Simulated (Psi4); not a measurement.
**A workflow on SiH2Cl2 (dichlorosilane (DCS))**

Wanted: a geometry optimisation (BP86/def2-SVP), then the harmonic vibrations of SiH2Cl2 (dichlorosilane (DCS)). 

The results are computed with Psi4 1.11.

**The experiment to reproduce.**

From NIST CCCBDB, for the gas: dipole moment 1.13 D.

How close the calculation comes is told below.

### Step 1. The structure to begin with

The species is SiH2Cl2 (5 atoms), meant as a singlet with charge 0. SMILES: `Cl[SiH2]Cl`. Geometry: relaxed at PBE0-D4/def2-TZVP. The run starts from this shape.

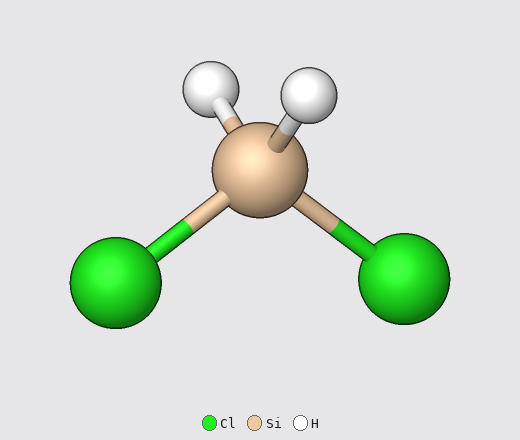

Viewed from a chosen angle; chlorine green, silicon light orange, hydrogen white.

### Step 2. A structure relaxation at BP86/def2-SVP (density fitting) (run 1)

Contents of cl2h2si.in:

```
memory 1.6 GB

molecule molecule1 {
  Cl
  Si 1 R2
  Cl 2 R3 1 A3
  H 2 R4 3 A4 1 D4
  H 2 R5 4 A5 3 D5

  R2 = 2.040315
  R3 = 2.040214
  A3 = 110.1195
  R4 = 1.475546
  A4 = 108.49111
  D4 = 118.60252
  R5 = 1.475545
  A5 = 112.73729
  D5 = -120.18519
}

set globals {
  basis def2-SVP
  geom_maxiter 60
}

e_tot, wfn = optimize("bp86", return_wfn=True)
```

Run with:

```console
$ psi4 -n 1 cl2h2si.in cl2h2si.out
```

cl2h2si.out:

```text
Psi4 1.11 release

gradient() will perform analytic gradient computation.

   => Loading Basis Set <=

    Name: DEF2-SVP
    Role: ORBITAL
    Keyword: BASIS

         ---------------------------------------------------------
                                   SCF
                              RKS Reference
                        1 Threads,   1525 MiB Core
         ---------------------------------------------------------

  ==> Geometry <==

    Molecular point group: c1
    Full point group: C1

    Geometry (in Angstrom), charge = 0, multiplicity = 1:

       Center              X                  Y                   Z               Mass
    ------------   -----------------  -----------------  -----------------  -----------------
         CL           0.000000514335     0.656858524817    -1.581363456954    34.968852682000
         SI           0.000000514335     0.656858524817     0.458951543046    27.976926534650
         CL           0.000000514335    -1.258855979470     1.160742896557    34.968852682000
         H           -1.228591131152     1.326720165078     0.927015587448     1.007825032230
         H            1.228541161250     1.326793618271     0.927041167436     1.007825032230

  Running in c1 symmetry.

  Rotational constants: A =      0.47199  B =      0.08485  C =      0.07384 [cm^-1]
  Rotational constants: A =  14149.76638  B =   2543.71499  C =   2213.57262 [MHz]
  Nuclear repulsion =  191.963401925842277

  Charge       = 0
  Multiplicity = 1
  Electrons    = 50
  Nalpha       = 25
  Nbeta        = 25

  ==> Algorithm <==

  SCF Algorithm Type is DF.
  DIIS enabled.
  MOM disabled.
  Fractional occupation disabled.
  Guess Type is SAD.
  Energy threshold   = 1.00e-08
  Density threshold  = 1.00e-08
  Integral threshold = 1.00e-12

  ==> Primary Basis <==

  Basis Set: DEF2-SVP
    Blend: DEF2-SVP
    Number of shells: 30
    Number of basis functions: 64
    Number of Cartesian functions: 67
    Spherical Harmonics?: true
    Max angular momentum: 2

  ==> DFT Potential <==

   => LibXC <=

    Version 7.1.2

   => Composite Functional: BP86 <=

    BP86 GGA Exchange-Correlation Functional

    Deriv               =              1
    GGA                 =           TRUE
    Meta                =          FALSE

    Exchange Hybrid     =          FALSE
    MP2 Hybrid          =          FALSE

   => Exchange Functionals <=

    1.0000     XC_GGA_X_B88

   => Correlation Functionals <=

    1.0000     XC_GGA_C_P86

   => LibXC Density Thresholds  <==

    XC_GGA_C_P86:  1.00E-15
    XC_GGA_X_B88:  1.00E-15

   => Molecular Quadrature <=

    Radial Scheme          =       TREUTLER
    Pruning Scheme         =           NONE
    Nuclear Scheme         =       TREUTLER

    Blocking Scheme        =         OCTREE
    BS radius alpha        =              1
    Pruning alpha          =              1
    Radial Points          =             75
    Spherical Points       =            302
    Total Points           =         106595
    Total Blocks           =            870
    Max Points             =            256
    Max Functions          =             62
    Weights Tolerance      =       1.00E-15

   => Loading Basis Set <=

    Name: (DEF2-SVP AUX)
    Role: JKFIT
    Keyword: DF_BASIS_SCF

  ==> Integral Setup <==

  DFHelper Memory: AOs need 0.015 GiB; user supplied 0.960 GiB.
  SCF_SUBTYPE=INCORE selected. In-core MEM_DF algorithm will be used.
  Using in-core AOs.

  ==> MemDFJK: Density-Fitted J/K Matrices <==

    J tasked:                   Yes
    K tasked:                    No
    wK tasked:                   No
    Memory [MiB]:               983
    Algorithm:                 Core
    Schwarz Cutoff:           1E-12
    Mask sparsity (%):       2.0020
    Fitting Condition:        1E-10

   => Auxiliary Basis Set <=

  Basis Set: (DEF2-SVP AUX)
    Blend: DEF2-UNIVERSAL-JKFIT
    Number of shells: 126
    Number of basis functions: 420
    Number of Cartesian functions: 505
    Spherical Harmonics?: true
    Max angular momentum: 4

  Cached 100.0% of DFT collocation blocks in 0.157 [GiB].

  Minimum eigenvalue in the overlap matrix is 1.2922221333E-02.
  Reciprocal condition number of the overlap matrix is 3.3532059210E-03.
    Using symmetric orthogonalization.

  ==> Pre-Iterations <==

  SCF Guess: Superposition of Atomic Densities via on-the-fly atomic UHF (no occupation information).

   -------------------------
    Irrep   Nso     Nmo
   -------------------------
     A         64      64
   -------------------------
    Total      64      64
   -------------------------

  ==> Iterations <==

                           Total Energy        Delta E     RMS |[F,P]|

   @DF-RKS iter SAD: -1210.83922447291479   -1.21084e+03   0.00000e+00
   @DF-RKS iter   1: -1210.86534581755154   -2.61213e-02   4.46084e-03 ADIIS/DIIS
   @DF-RKS iter   2: -1210.88724899456543   -2.19032e-02   3.41264e-03 ADIIS/DIIS
   @DF-RKS iter   3: -1210.91186842063780   -2.46194e-02   7.25533e-04 ADIIS/DIIS
   @DF-RKS iter   4: -1210.91308864518942   -1.22022e-03   1.81008e-04 ADIIS/DIIS
   @DF-RKS iter   5: -1210.91317308678390   -8.44416e-05   2.65259e-05 DIIS
   @DF-RKS iter   6: -1210.91317525102068   -2.16424e-06   4.41985e-06 DIIS
   @DF-RKS iter   7: -1210.91317529836829   -4.73476e-08   8.61090e-07 DIIS
   @DF-RKS iter   8: -1210.91317530007564   -1.70735e-09   1.13412e-07 DIIS
   @DF-RKS iter   9: -1210.91317530011315   -3.75167e-11   1.40354e-08 DIIS
   @DF-RKS iter  10: -1210.91317530011338   -2.27374e-13   4.08644e-09 DIIS
  Energy and wave function converged.

  ==> Post-Iterations <==

[... 23 lines left out ...]
    Final Occupation by Irrep:
[... 9 lines left out ...]
    Nuclear Repulsion Energy =            191.9634019258422768
[... 1 line left out ...]
    Two-Electron Energy =                 730.5785967446196310
[... 1 line left out ...]
    Empirical Dispersion Energy =           0.0000000000000000
[... 1 line left out ...]
    Total Energy =                      -1210.9131753001133802
[... 15 lines left out ...]
 Dipole Y            :         -2.6920614            3.0529969            0.3609355
[... 74 lines left out ...]
    Weights Tolerance      =       1.00E-15
[... 49 lines left out ...]
	Measures of convergence in internal coordinates in au.
[... 6 lines left out ...]
	  Convergence Criteria     1.00e-06 *    3.00e-04 *             o    1.20e-03 *             o~
[... 136 lines left out ...]
                           Total Energy        Delta E     RMS |[F,P]|
[... 2 lines left out ...]
   @DF-RKS iter   1: -1210.91403799214254   -2.29534e-02   2.58206e-04 ADIIS/DIIS
[... 1 line left out ...]
   @DF-RKS iter   3: -1210.91421225381055   -3.29339e-04   4.82576e-05 DIIS
[... 1 line left out ...]
   @DF-RKS iter   5: -1210.91421733627999   -6.52051e-08   1.04702e-06 DIIS
[... 1 line left out ...]
   @DF-RKS iter   7: -1210.91421733953189   -7.36691e-11   3.03456e-08 DIIS
[... 1 line left out ...]
   @DF-RKS iter   9: -1210.91421733953575   -9.09495e-13   2.26363e-09 DIIS
[... 7 lines left out ...]
    Final Occupation by Irrep:
[... 9 lines left out ...]
    Nuclear Repulsion Energy =            189.6743920550512996
[... 1 line left out ...]
    Two-Electron Energy =                 728.2596528271235456
[... 1 line left out ...]
    Empirical Dispersion Energy =           0.0000000000000000
[... 1 line left out ...]
    Total Energy =                      -1210.9142173395357531
[... 15 lines left out ...]
 Dipole Y            :         -2.7138887            3.0951611            0.3812724
[... 43 lines left out ...]
    Weights Tolerance      =       1.00E-15
[... 49 lines left out ...]
	Measures of convergence in internal coordinates in au.
[... 6 lines left out ...]
	  Convergence Criteria     1.00e-06 *    3.00e-04 *             o    1.20e-03 *             o
[... 110 lines left out ...]
                           Total Energy        Delta E     RMS |[F,P]|
[... 2 lines left out ...]
   @DF-RKS iter   1: -1210.91428802019686   -5.53207e-03   7.16534e-05 DIIS
[... 1 line left out ...]
   @DF-RKS iter   3: -1210.91430198452031   -1.48854e-05   7.90837e-06 DIIS
[... 1 line left out ...]
   @DF-RKS iter   5: -1210.91430215752735   -1.59760e-08   2.61583e-07 DIIS
[... 1 line left out ...]
   @DF-RKS iter   7: -1210.91430215769151   -3.63798e-12   9.17381e-09 DIIS
[... 7 lines left out ...]
    Final Occupation by Irrep:
[... 9 lines left out ...]
    Nuclear Repulsion Energy =            188.8828532095608352
[... 1 line left out ...]
    Two-Electron Energy =                 727.4686649434034962
[... 1 line left out ...]
    Empirical Dispersion Energy =           0.0000000000000000
[... 1 line left out ...]
    Total Energy =                      -1210.9143021576915089
[... 15 lines left out ...]
 Dipole Y            :         -2.7108979            3.1044839            0.3935861
[... 43 lines left out ...]
    Weights Tolerance      =       1.00E-15
[... 49 lines left out ...]
	Measures of convergence in internal coordinates in au.
[... 6 lines left out ...]
	  Convergence Criteria     1.00e-06 *    3.00e-04 *             o    1.20e-03 *             o
[... 99 lines left out ...]
                           Total Energy        Delta E     RMS |[F,P]|
[... 2 lines left out ...]
   @DF-RKS iter   1: -1210.91430413689886   -4.84375e-04   9.48991e-06 DIIS
[... 1 line left out ...]
   @DF-RKS iter   3: -1210.91430440579575   -2.81776e-07   1.29851e-06 DIIS
[... 1 line left out ...]
   @DF-RKS iter   5: -1210.91430440988552   -5.27280e-10   2.98718e-08 DIIS
[... 1 line left out ...]
  Energy and wave function converged.
[... 26 lines left out ...]
    Final Occupation by Irrep:
              A
    DOCC [    25 ]
    NA   [    25 ]
    NB   [    25 ]

  @DF-RKS Final Energy: -1210.91430440988870

   => Energetics <=

    Nuclear Repulsion Energy =            188.7925135819993159
    One-Electron Energy =               -2048.8014870251936372
    Two-Electron Energy =                 727.3796239869677720
    DFT Exchange-Correlation Energy =     -78.2849549536621794
    Empirical Dispersion Energy =           0.0000000000000000
    VV10 Nonlocal Energy =                  0.0000000000000000
    Total Energy =                      -1210.9143044098887003

Computation Completed

Properties will be evaluated at   0.000000,   0.000000,   0.000000 [a0]

Properties computed using the SCF density matrix

 Multipole Moments:

 ------------------------------------------------------------------------------------
     Multipole            Electronic (a.u.)      Nuclear  (a.u.)        Total (a.u.)
 ------------------------------------------------------------------------------------

 L = 1.  Multiply by 2.5417464519 to convert [e a0] to [Debye]
 Dipole X            :          0.0000063           -0.0000045            0.0000018
 Dipole Y            :         -2.7087682            3.1045786            0.3958104
 Dipole Z            :         -1.8804767            2.1552629            0.2747862
 Magnitude           :                                                    0.4818437

 ------------------------------------------------------------------------------------

	total time  =          1 seconds =       0.02 minutes

         ------------------------------------------------------------
                                   SCF GRAD
         ------------------------------------------------------------

  ==> Geometry <==

    Molecular point group: c1
    Full point group: C1

    Geometry (in Angstrom), charge = 0, multiplicity = 1:

       Center              X                  Y                   Z               Mass
    ------------   -----------------  -----------------  -----------------  -----------------
         CL           0.000000048980     0.666218124572    -1.611615939046    34.968852682000
         SI           0.000000048980     0.666218124572     0.462503335464    27.976926534650
         CL           0.000000048980    -1.277035049615     1.187573464981    34.968852682000
         H           -1.241046647416     1.349849892296     0.937094103838     1.007825032230
         H            1.241041888793     1.349856359579     0.937097256546     1.007825032230

  Nuclear repulsion =  188.792513581999316

   => Molecular Quadrature <=

    Radial Scheme          =       TREUTLER
    Pruning Scheme         =           NONE
    Nuclear Scheme         =       TREUTLER

    Blocking Scheme        =         OCTREE
    BS radius alpha        =              1
    Pruning alpha          =              1
    Radial Points          =             75
    Spherical Points       =            302
    Total Points           =         106637
    Total Blocks           =            862
    Max Points             =            256
    Max Functions          =             62
    Weights Tolerance      =       1.00E-15

  -Total Gradient:
     Atom            X                  Y                   Z
    ------   -----------------  -----------------  -----------------
       1       -0.000000088575    -0.000024656819     0.000024419240
       2        0.000000303222    -0.000193582895    -0.000133527913
       3       -0.000000114977     0.000015019402    -0.000031938219
       4        0.000012735811     0.000004303328     0.000002991114
       5       -0.000012834970     0.000004428466     0.000003033786

	total time  =          1 seconds =       0.02 minutes

    			-----------------------------------------

    			 OPTKING 3.0: for geometry optimizations

    			        with contributions from

    			-----------------------------------------

	                            ===> Fragment 1 <==

	 Z (Atomic Numbers)          Masses                          Geom
	      17.000000            34.968853          0.00000009  1.25896980 -3.04551274
	      14.000000            27.976927          0.00000009  1.25896980  0.87400464
	      17.000000            34.968853          0.00000009 -2.41324650  2.24418860
	       1.000000             1.007825         -2.34523827  2.55084661  1.77085121
	       1.000000             1.007825          2.34522928  2.55085883  1.77085717

	 - Coordinate -           - BOHR/RAD -       - ANG/DEG -
	 R(1,2)           =         3.919517           2.074119
	 R(2,3)           =         3.919512           2.074117
	 R(2,4)           =         2.823725           1.494251
[... 18 lines of this table left out ...]
	 O(5,2,3,4)       =        -0.929740         -53.270185

	        --- Internal Coordinate Step in ANG or DEG, aJ/ANG or AJ/DEG ---
	-------------------------------------------------------------------------------
	           Coordinate      Previous         Force          Change          New
	           ----------      --------        ------          ------        ------
	               R(1,2)       2.07412        0.00042        0.00014       2.07426
	               R(2,3)       2.07412        0.00043        0.00014       2.07426
	               R(2,4)       1.49425       -0.00015       -0.00008       1.49418
[... 18 lines of this table left out ...]
	           O(5,2,3,4)     -53.27019        0.00000        0.02217     -53.24801
	-------------------------------------------------------------------------------

	                                 ==> Convergence Check <==

	Measures of convergence in internal coordinates in au.

	Criteria marked as inactive (o), active & met (*), and active & unmet ( ).

	----------------------------------------------------------------------------------------------
	   Step    Total Energy     Delta E     Max Force     RMS Force      Max Disp      RMS Disp
	----------------------------------------------------------------------------------------------
	  Convergence Criteria     1.00e-06 *    3.00e-04 *             o    1.20e-03 *             o
	----------------------------------------------------------------------------------------------
	     4   -1210.91430441   -2.25e-06      5.22e-05 *    2.26e-05 o    5.23e-04 *    2.64e-04 o  ~
	----------------------------------------------------------------------------------------------

Next Geometry in Ang
	Fragment 1 (Ang)

	   Cl   0.0000004438   0.6662780364  -1.6116309910
	   Si  -0.0000006446   0.6663971476   0.4626272051
	   Cl   0.0000007757  -1.2770293883   1.1876350783
	    H  -1.2412020916   1.3497282809   0.9370090877
	    H   1.2411969050   1.3497333748   0.9370118416

    Final optimized geometry and variables:
    Molecular point group: c1
    Full point group: C1

    Geometry (in Angstrom), charge = 0, multiplicity = 1:

    CL
    SI            1          R2
    CL            2          R3      1          A3
    H             2          R4      3          A4      1          D4
    H             2          R5      4          A5      3          D5

    A3        =  110.4616416155
    A4        =  108.5185477404
    A5        =  112.3097611110
    D4        =  118.8481964062
    D5        = -119.9671066950
    R2        =    2.0741192745
    R3        =    2.0741165810
    R4        =    1.4942508805
    R5        =    1.4942508071

    Psi4 run time: 0:00:07.10

[set-up sections that repeat, and orbital energies of the middle runs, are left out above]
```

Standard output:

```text
Optimizer: Optimization complete!
```

Run time: 8.1 s. Hardware: 1 thread of Intel Xeon 6975P-C (Granite Rapids), shared host; peak memory 0.41 GiB.

Steps, from the record of the run:

| step | energy from the first frame kept (eV) | largest force (eV/Å) |
| --- | --- | --- |
| 0 | 0.0000 | 0.6979 |
| 1 | -0.0284 | 0.2271 |
| 2 | -0.0307 | 0.0462 |
| 3 | -0.0307 | 0.0121 |

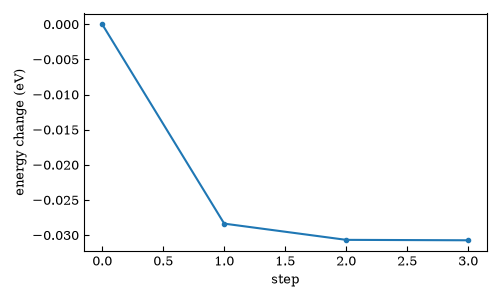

Energy along the run.

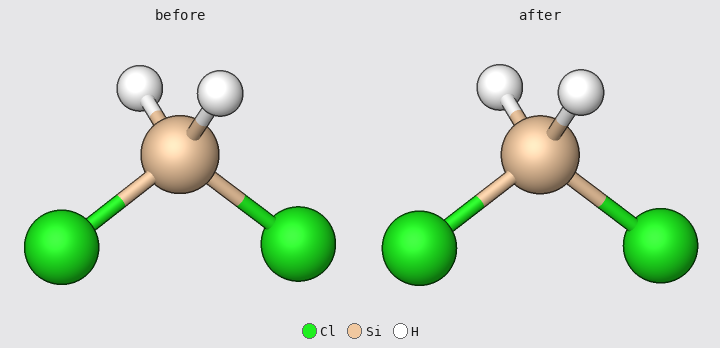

Before and after, at one scale.

After the run. Bond lengths: Cl1–Si2 2.074 Å, Si2–Cl3 2.074 Å, Si2–H4 1.494 Å, Si2–H5 1.494 Å. Angles: Cl1–Si2–Cl3 110.5°, Cl1–Si2–H4 108.5°, Cl1–Si2–H5 108.5°, Cl3–Si2–H4 108.5°, Cl3–Si2–H5 108.5°, H4–Si2–H5 112.3°.

### Step 3. Vibrational wavenumbers at BP86/def2-SVP (density fitting) (run 2)

Contents of job.inp:

```
memory 1600 mb

molecule system {
  0 1
  Cl    -1.046947    -0.403827     1.637165
  Si     0.145386    -0.076797    -0.028177
  Cl    -0.796487     1.212018    -1.352486
  H      0.368671    -1.384318    -0.716160
  H      1.423719     0.554009     0.419855
}

set basis def2-SVP
set reference rks
set t 900.0
set rotational_symmetry_number 2

frequencies('bp86')
print_variables()
```

Run with:

```console
$ psi4 -n 1 job.inp job.out
```

job.out, cut to the lines that bear on the results:

```text
[...]
  Running in c1 symmetry.
[...]
  Nuclear repulsion =  188.792479145741282
[...]
  Multiplicity = 1
[...]
  Nalpha       = 25
  Nbeta        = 25
[...]
    Number of basis functions: 64
[...]
   @DF-RKS iter   1: -1210.86996407360539   -9.08154e-02   4.33148e-03 DIIS/ADIIS
[...]
   @DF-RKS iter  10: -1210.91430382659519   -1.13687e-12   3.40432e-09 DIIS
[...]
  @DF-RKS Final Energy: -1210.91430382659519
   => Energetics <=
    Nuclear Repulsion Energy =            188.7988585042122054
    One-Electron Energy =               -2048.8144395267390792
    Two-Electron Energy =                 727.3865685569408015
    DFT Exchange-Correlation Energy =     -78.2852913610091719
    Empirical Dispersion Energy =           0.0000000000000000
    VV10 Nonlocal Energy =                  0.0000000000000000
    Total Energy =                      -1210.9143038265951873
[...]
  -Total Gradient:
     Atom            X                  Y                   Z
    ------   -----------------  -----------------  -----------------
       1       -0.000022732136    -0.000016985951    -0.000048004980
       2       -0.000043263311    -0.000046188843    -0.000029031572
       3        0.000006155972     0.000013346551     0.000045168491
       4       -0.000009757040     0.000244039043     0.000192361370
       5       -0.000143964641    -0.000097764038    -0.000126252507
[...]
  ==> Harmonic Vibrational Analysis <==
[...]
  Freq [cm^-1]                 180.7332            511.7761            574.6801
[...]
  IR activ [km/mol]             2.7442             40.2930             35.7949
[...]
  Freq [cm^-1]                 575.9511            682.4079            861.1064
[...]
  IR activ [km/mol]            104.1718             0.0000             240.1513
[...]
  Freq [cm^-1]                 919.7733           2198.2446           2212.9062
[...]
  IR activ [km/mol]            110.8035            64.5419             104.0774
[...]
  Total E_0, Enthalpy at 0 [K]                                                        -1210.89444430 [Eh]
[...]
  Total H, Enthalpy at  900.00 [K]                                                    -1210.87051139 [Eh]
[...]
  Total G, Gibbs energy at  900.00 [K]                                                -1210.99918129 [Eh]
[...]
```

On the terminal:

```text
Warning: used thermodynamics relations inappropriate for low-frequency modes: ['180.7332' '511.7761' '574.6801' '575.9511']
```

Wall time 48 s (1 thread of Intel Xeon 6975P-C (Granite Rapids), shared host); peak memory 0.4 GiB.

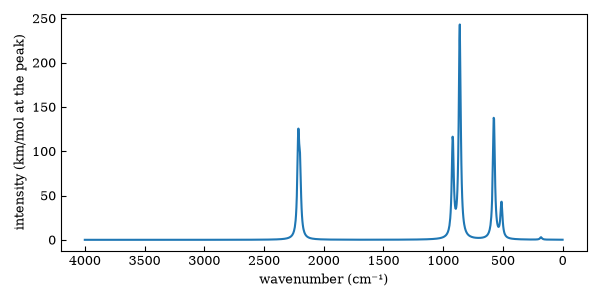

Harmonic infrared spectrum, unscaled, lines broadened by 10 cm⁻¹.

### Step 4. Results

| quantity | value |
| --- | --- |
| run 1, BP86/def2-SVP: total energy at the end | -1210.91430 Eh |
| run 1, BP86/def2-SVP: dipole moment | 1.22 D |
| run 1, BP86/def2-SVP: HOMO energy | -7.66 eV |
| run 1, BP86/def2-SVP: LUMO energy | -0.85 eV |
| run 1, BP86/def2-SVP: HOMO–LUMO gap | 6.81 eV |
| run 2, BP86/def2-SVP: lowest harmonic wavenumber | 181 cm⁻¹ |
| run 2, BP86/def2-SVP: highest harmonic wavenumber | 2213 cm⁻¹ |
| run 2, BP86/def2-SVP: zero-point energy | 52.1 kJ/mol |
| run 2, BP86/def2-SVP: ideal-gas entropy at 900 K (symmetry number 2 as used) | 89.7 cal/(mol K) |

**Reading.** The optimisation (run 1, BP86/def2-SVP) took 4 steps and changed the energy by -0.031 eV. All 9 modes (run 2, BP86/def2-SVP) are real, so the shape is a minimum at this level. The measured dipole moment is 1.13 D (NIST CCCBDB); the computed value is 0.09 D (8 %) too high.
